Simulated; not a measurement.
**SiCl (doublet): one geometry, many settings at distance Si1–Cl2 = 2.803 Å**

Aim: run SiCl (doublet) at one geometry under a spread of methods and options, and see what each costs and gives.

Program: an electronic-structure code, Gaussian basis. Level of theory: the settings change from run to run. These are calculated values, not measurements.

33 further runs of the same task are left out: 2 for a known fault of the program, 28 that didn't finish, 3 set aside as unsound or not needed. Runs told in other sessions of the task aren't counted.

## 1. The system

The geometry derives from a PBE0/def2-TZVP stationary point (not a proven minimum). One bond is set to the value named and the two fragments are kept rigid.

2 atoms, charge 0, spin multiplicity 2.

Atoms are counted from 1 here; the program's logs count them from 0.

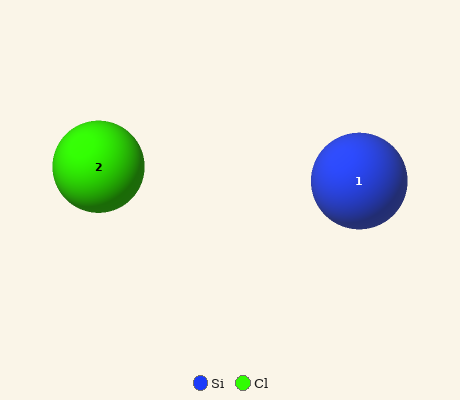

The structure; silicon blue, chlorine green; atoms are numbered from 1 in the order of the file.

## 2. BCCD(T)/6-31G

Input file in.yaml:

```yaml
crystal:
  periodic: [false, false, false]
  atoms:
    - {symbol: Si, position_ang: [0.000000, 0.000000, 0.000000]}
    - {symbol: Cl, position_ang: [0.000000, 0.000000, 2.803000]}
basis:
  gaussian: {orbitals: 6-31G, point_charges: [{charge: -0.50, position_ang: [4.955, 0.878, -0.603]}]}
magnetization: {spin_polarized: true, initial_magnetization: 1}
hamiltonian: {xc: {name: B3LYP}}
correlation: {method: bccd_t, electrons: outside_noble_gas}
```

On the command line:

```sh
$ dft run in.yaml --threads 1 --pin off --events-out ev --progress --plain --max-ram 2393MiB
```

Log, cut to the lines that bear on the results:

```text
Functional definition: B3LYP
  name "B3LYP"
  cite "Stephens, Devlin, Chabalowski & Frisch, J. Phys. Chem. 98, 11623 (1994) doi:10.1021/j100096a001"
  cite "Becke, Phys. Rev. A 38, 3098 (1988) doi:10.1103/PhysRevA.38.3098"
  cite "Lee, Yang & Parr, Phys. Rev. B 37, 785 (1988) doi:10.1103/PhysRevB.37.785"
  cite "Vosko, Wilk & Nusair, Can. J. Phys. 58, 1200 (1980) doi:10.1139/p80-159"
[...]
280 factors; integrals over basis functions are off by at most 1.4e-4 eV
[...]
mean field -20397.69831872 eV, -749.6015871565 hartree, gradient 4.6e-7 eV, S^2 0.753754; 3 other end points of the search recorded, 0 dependent functions left out
10 core orbitals not correlated: weight in the atoms' cores, before any rotation towards them, 1.000 or more for the frozen orbitals, at most 0.000 for the correlated occupied ones
reference -20362.44513948 eV, -748.3060567147 hartree; 6, 5 occupied and 10, 11 virtual orbitals, 280 factors
second order -2.27289835 eV of doubles, -0.25962465 eV of singles
cycle   1  -2.42739864 eV  change    8.1e-2 eV  update   1.3e-1
[...]
cycle  13  -2.70984257 eV  change   -1.6e-6 eV  update   8.6e-6
perturbative correction -0.10382153 eV, -0.0038153710 hartree
Total energy: -20365.25880358 eV, -748.4094569635 hartree
```

It took 0.93 s on 1 thread of AMD EPYC 9R45, shared host.

From the report: ⟨S²⟩ of the determinant 0.754 (pure doublet: 0.75); correlation -2.8137 eV; largest double amplitude 0.12.

## 3. CCSD(T) on ROHF/6-31G

Input file in.yaml:

```yaml
crystal:
  periodic: [false, false, false]
  atoms:
    - {symbol: Si, position_ang: [0.000000, 0.000000, 0.000000]}
    - {symbol: Cl, position_ang: [0.000000, 0.000000, 2.803000]}
basis:
  gaussian: {orbitals: 6-31G}
magnetization: {spin_polarized: false, initial_magnetization: 1}
correlation: {method: ccsd_t, electrons: outside_noble_gas}
scf: {lower_state_search: off}
output: {forces: true}
```

Same command.

Log, cut to the lines that bear on the results:

```text
Functional definition: HF
  name "HF"
  cite "Fock, Z. Phys. 61, 126 (1930) doi:10.1007/BF01340294"
  parent pbe
[...]
280 factors; integrals over basis functions are off by at most 1.4e-4 eV
[...]
mean field -20362.64392239 eV, -748.3133618520 hartree, gradient 6.1e-6 eV, S^2 0.750000; 0 other end points of the search recorded, 0 dependent functions left out
10 core orbitals not correlated: weight in the atoms' cores, before any rotation towards them, 1.000 or more for the frozen orbitals, at most 0.000 for the correlated occupied ones
reference -20362.64392239 eV, -748.3133618520 hartree; 6, 5 occupied and 10, 11 virtual orbitals, 280 factors
second order -1.97844906 eV of doubles, -0.00669075 eV of singles
cycle   1  -2.22793229 eV  change   -2.4e-1 eV  update   9.9e-2
[...]
cycle  17  -2.46609207 eV  change    3.1e-7 eV  update   4.8e-7
perturbative correction -0.08297851 eV, -0.0030494041 hartree
[...]
Total energy: -20365.19299297 eV, -748.4070384681 hartree
Atom 0 at     0.000000     0.000000     0.000000 Å, force    -0.000000    -0.000000     2.074499 eV/Å
Atom 1 at     0.000000     0.000000     2.803000 Å, force    -0.000000    -0.000000    -2.074499 eV/Å
Dipole moment:     0.000000    -0.000000    -1.147555 e Å
Checks for a lower state left out: starts, cluster_reference, orbital_swaps, neighbouring_geometries, increment
```

Run time: 0.36 s. Hardware: 1 thread of AMD EPYC 9R45, shared host.

From the report: correlation -2.5491 eV; T1 0.031; largest double amplitude 0.12.

## 4. NEVPT4(SD)(3,2)/6-31G

Changes to in.yaml since step 3:

```diff
@@ -8,4 +8,3 @@
 magnetization: {spin_polarized: false, initial_magnetization: 1}
-correlation: {method: ccsd_t, electrons: outside_noble_gas}
-scf: {lower_state_search: off}
-output: {forces: true}
+correlation: {method: fic_nevpt4_sd, electrons: all, active_space: {window: {electrons: 3, orbitals: 2}}}
+accuracy: high
```

Same command.

Log, cut to the lines that bear on the results:

```text
Functional definition: HF
  name "HF"
  cite "Fock, Z. Phys. 61, 126 (1930) doi:10.1007/BF01340294"
  parent pbe
[...]
500 factors; integrals over basis functions are off by at most 3.1e-9 eV
[...]
mean field -20362.64406404 eV, -748.3133670578 hartree, gradient 3.9e-8 eV, S^2 0.750000; 6 other end points of the search recorded, 0 dependent functions left out
reference -20362.64406404 eV, -748.3133670578 hartree; 16, 15 occupied and 10, 11 virtual orbitals, 500 factors
state -20362.64406404 eV, -748.3133670578 hartree
state -20362.64406404 eV, -748.3133670578 hartree; corrected -20365.20710566 eV, -748.4075570997 hartree
WARN: 1 active orbitals are nearly empty or full. The corrections depend on them more than the energy does, and are more stable in an active space without them
Total energy: -20365.20710566 eV, -748.4075570997 hartree
```

Run time: 0.6 s. Hardware: 1 thread of AMD EPYC 9R45, shared host.

From the report: 1 determinant; active occupations 2.00, 1.00. The report marks this result as in doubt.

## 5. MRCISD+Q(relaxed)(3,3)/6-31G

Input file in.yaml:

```yaml
crystal:
  periodic: [false, false, false]
  atoms:
    - {symbol: Si, position_ang: [0.000000, 0.000000, 0.000000]}
    - {symbol: Cl, position_ang: [0.000000, 0.000000, 2.803000]}
basis:
  gaussian: {orbitals: 6-31G, fitting: {mean_field: def2-universal-jkfit}}
magnetization: {spin_polarized: false, initial_magnetization: 1}
correlation: {method: fic_mrcisd_q_relaxed, electrons: outside_noble_gas, active_space: {window: {electrons: 3, orbitals: 3}}}
scf: {lower_state_search: full}
```

Launched as before.

Log, cut to the lines that bear on the results:

```text
Functional definition: HF
  name "HF"
  cite "Fock, Z. Phys. 61, 126 (1930) doi:10.1007/BF01340294"
  parent pbe
[...]
256 factors; integrals over basis functions are off by at most 1.1e-3 eV
[...]
mean field -20362.64337046 eV, -748.3133415690 hartree, gradient 1.1e-6 eV, S^2 0.750000; 12 other end points of the search recorded, 0 dependent functions left out
reference -20362.64337046 eV, -748.3133415690 hartree; 16, 15 occupied and 10, 11 virtual orbitals, 256 factors
state -20363.12634814 eV, -748.3310906713 hartree
contracted CI cycle   1: correlation 0.00000000 eV, 0.0000000000 hartree, residual 9.07e0 eV
contracted CI cycle   2: correlation -1.78140533 eV, -0.0654654385 hartree, residual 2.09e0 eV
contracted CI cycle   3: correlation -1.91595230 eV, -0.0704099482 hartree, residual 8.65e-1 eV
[...]
contracted CI cycle   5: correlation -2.02028420 eV, -0.0742440749 hartree, residual 1.86e-1 eV
contracted CI cycle   6: correlation -2.02168449 eV, -0.0742955346 hartree, residual 8.13e-2 eV
contracted CI cycle   7: correlation -2.02203261 eV, -0.0743083280 hartree, residual 5.05e-2 eV
contracted CI cycle   8: correlation -2.02214776 eV, -0.0743125595 hartree, residual 2.45e-2 eV
contracted CI cycle   9: correlation -2.02216816 eV, -0.0743133091 hartree, residual 8.81e-3 eV
contracted CI cycle  10: correlation -2.02217037 eV, -0.0743133903 hartree, residual 2.73e-3 eV
contracted CI cycle  11: correlation -2.02217059 eV, -0.0743133986 hartree, residual 8.95e-4 eV
contracted CI cycle  12: correlation -2.02217062 eV, -0.0743133996 hartree, residual 4.13e-4 eV
state -20363.01595907 eV, -748.3270339480 hartree; corrected -20365.18945525 eV, -748.4069084591 hartree
state -20363.12634814 eV, -748.3310906713 hartree; corrected -20365.21541812 eV, -748.4078625772 hartree
Total energy: -20365.21541812 eV, -748.4078625772 hartree
```

Wall time 0.99 s (1 thread of AMD EPYC 9R45, shared host).

From the report: 5 determinants; active occupations 1.92, 1.00, 0.08.

## 6. CCSD(T) on ROHF/cc-pVTZ-DK

Input file in.yaml:

```yaml
crystal:
  periodic: [false, false, false]
  atoms:
    - {symbol: Si, position_ang: [0.000000, 0.000000, 0.000000]}
    - {symbol: Cl, position_ang: [0.000000, 0.000000, 2.803000]}
basis:
  gaussian: {orbitals: cc-pVTZ-DK}
magnetization: {spin_polarized: false, initial_magnetization: 1}
correlation: {method: ccsd_t, electrons: valence}
scf: {lower_state_search: full}
```

Launched as before.

Log, cut to the lines that bear on the results:

```text
Functional definition: HF
  name "HF"
  cite "Fock, Z. Phys. 61, 126 (1930) doi:10.1007/BF01340294"
  parent pbe
[...]
407 factors; integrals over basis functions are off by at most 8.2e-4 eV
[...]
mean field -20419.39834299 eV, -750.3990483394 hartree, gradient 2.7e-6 eV, S^2 0.750000; 11 other end points of the search recorded, 0 dependent functions left out
[...]
determinant -20419.39834299 eV, -750.3990483394 hartree, with singles and doubles -20427.38193928 eV, -750.6924400916 hartree
determinant -20417.70883480 eV, -750.3369600587 hartree, with singles and doubles -20425.79890567 eV, -750.6342646798 hartree
determinant -20416.17157510 eV, -750.2804668069 hartree, with singles and doubles -20424.03832066 eV, -750.5695643739 hartree
determinant -20416.00870862 eV, -750.2744815739 hartree, with singles and doubles -20423.98892327 eV, -750.5677490534 hartree
determinant -20415.89842076 eV, -750.2704285701 hartree, with singles and doubles -20424.53106399 eV, -750.5876723571 hartree
10 core orbitals not correlated: weight in the atoms' cores, before any rotation towards them, 1.000 or more for the frozen orbitals, at most 0.000 for the correlated occupied ones
reference -20419.39834299 eV, -750.3990483394 hartree; 6, 5 occupied and 52, 53 virtual orbitals, 407 factors
second order -7.07387776 eV of doubles, -0.07414340 eV of singles
cycle   1  -7.98404017 eV  change   -4.4e-4 eV  update   1.8e-3
[...]
cycle  10  -7.98442382 eV  change   -2.3e-6 eV  update   2.8e-6
perturbative correction -0.38730359 eV, -0.0142331444 hartree
Total energy: -20427.77007039 eV, -750.7067036471 hartree
Relativity: scalar
```

Wall time 4.3 s (1 thread of AMD EPYC 9R45, shared host).

From the report: correlation -8.3717 eV; T1 0.028; largest double amplitude 0.10.

## 7. CCSDT(Q) on ROHF/6-31G

Input file in.yaml:

```yaml
crystal:
  periodic: [false, false, false]
  atoms:
    - {symbol: Si, position_ang: [0.000000, 0.000000, 0.000000]}
    - {symbol: Cl, position_ang: [0.000000, 0.000000, 2.803000]}
basis:
  gaussian: {orbitals: 6-31G}
magnetization: {spin_polarized: false, initial_magnetization: 1}
correlation: {method: ccsdt_q, electrons: valence}
```

Same command.

Log, cut to the lines that bear on the results:

```text
Functional definition: HF
  name "HF"
  cite "Fock, Z. Phys. 61, 126 (1930) doi:10.1007/BF01340294"
  parent pbe
[...]
488 factors; integrals over basis functions are off by at most 3.1e-8 eV
[...]
mean field -20362.64406403 eV, -748.3133670573 hartree, gradient 6.1e-6 eV, S^2 0.750000; 9 other end points of the search recorded, 0 dependent functions left out
[...]
determinant -20362.64406403 eV, -748.3133670573 hartree, with singles and doubles -20365.11001037 eV, -748.4039889139 hartree
determinant -20360.99066014 eV, -748.2526055849 hartree, with singles and doubles -20363.52259361 eV, -748.3456524238 hartree
determinant -20359.60454090 eV, -748.2016666423 hartree, with singles and doubles -20361.52128363 eV, -748.2721056385 hartree
determinant -20359.45451472 eV, -748.1961532820 hartree, with singles and doubles -20361.46371605 eV, -748.2699900690 hartree
determinant -20359.32436667 eV, -748.1913704296 hartree, with singles and doubles -20362.28570193 eV, -748.3001974928 hartree
10 core orbitals not correlated: weight in the atoms' cores, before any rotation towards them, 1.000 or more for the frozen orbitals, at most 0.000 for the correlated occupied ones
reference -20362.64406403 eV, -748.3133670573 hartree; 6, 5 occupied and 10, 11 virtual orbitals, 488 factors
second order -1.97849143 eV of doubles, -0.00669042 eV of singles
cycle   1  -2.22793693 eV  change   -2.4e-1 eV  update   1.1e-1
[...]
cycle  24  -2.57046069 eV  change    3.9e-7 eV  update   1.3e-6
perturbative correction -0.00337644 eV, -0.0001240818 hartree
Total energy: -20365.21790116 eV, -748.4079538273 hartree
```

Run time: 3.5 s. Hardware: 1 thread of AMD EPYC 9R45, shared host.

From the report: correlation -2.5738 eV; T1 0.032; largest double amplitude 0.14.

## 8. The runs in one table

Where basis and cores are those of an earlier FCI/6-31G run (-20365.2186 eV), and the records show the same count of frozen orbitals and kind of state, the miss against it is given; a blank cell means that this couldn't be shown. † marks a result that the program doubts.

```tsv
level	correlated	functions	energy (eV)	from FCI (meV)	time
BCCD(T)/6-31G (beside a point charge, on B3LYP orbitals)	outside noble gas	26	-20365.2588		0.93 s
CCSD(T) on ROHF/6-31G	outside noble gas	26	-20365.1930	25.6	0.36 s
NEVPT4(SD)(3,2)/6-31G †	all	26	-20365.2071		0.6 s
MRCISD+Q(relaxed)(3,3)/6-31G	outside noble gas	26	-20365.2154	3.2	0.99 s
CCSD(T) on ROHF/cc-pVTZ-DK	valence	68	-20427.7701		4.3 s
CCSDT(Q) on ROHF/6-31G	valence	26	-20365.2179	0.7	3.5 s
```

## 9. Outcome

| quantity | value |
| --- | --- |
| runs | 6 |
| quickest | CCSD(T) on ROHF/6-31G, 0.36 s |
| slowest | CCSD(T) on ROHF/cc-pVTZ-DK, 4.3 s |

In words: Total energies in different bases, with other cores or another treatment of relativity can't be set against each other. CCSD(T) on ROHF/cc-pVTZ-DK took 12 times as long as CCSD(T) on ROHF/6-31G; the jobs differ in more than the method. Among the correlated runs with a miss given, it spans +1 to +26 meV.
